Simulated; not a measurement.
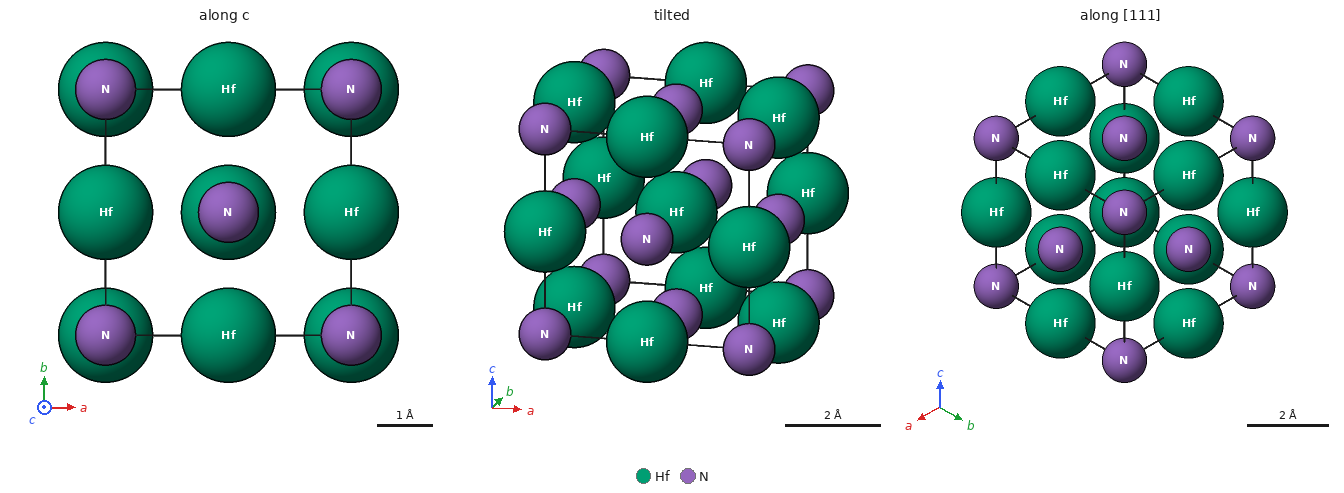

Structure drawing (spheres-only), viewed along the c axis, slightly off an axis and along [111]. The edges of the conventional unit cell are marked. Cell: a = 4.502 Å, b = 4.502 Å, c = 4.502 Å, α = 90.00°, β = 90.00°, γ = 90.00°.

Characterise what is shown.

The formula is HfN. Symmetry: Fm-3m (No. 225), face-centred cubic lattice. It adopts the structure known as rock salt (NaCl type). The cell comprises 4 formula units: 4 Hf, 4 N.

The structure was taken from a structure as deposited in the Crystallography Open Database. A relaxation with DFT PBEsol, scalar-relativistic, plane waves, PAW gave the geometry drawn.

Cost: the PBEsol cell relaxation behind this (2 atoms in its input) took 2.8 min of wall time on 2 threads of Arm Neoverse V2, with a peak memory of 0.97 GiB. The host was shared with other jobs. The program was a development build.
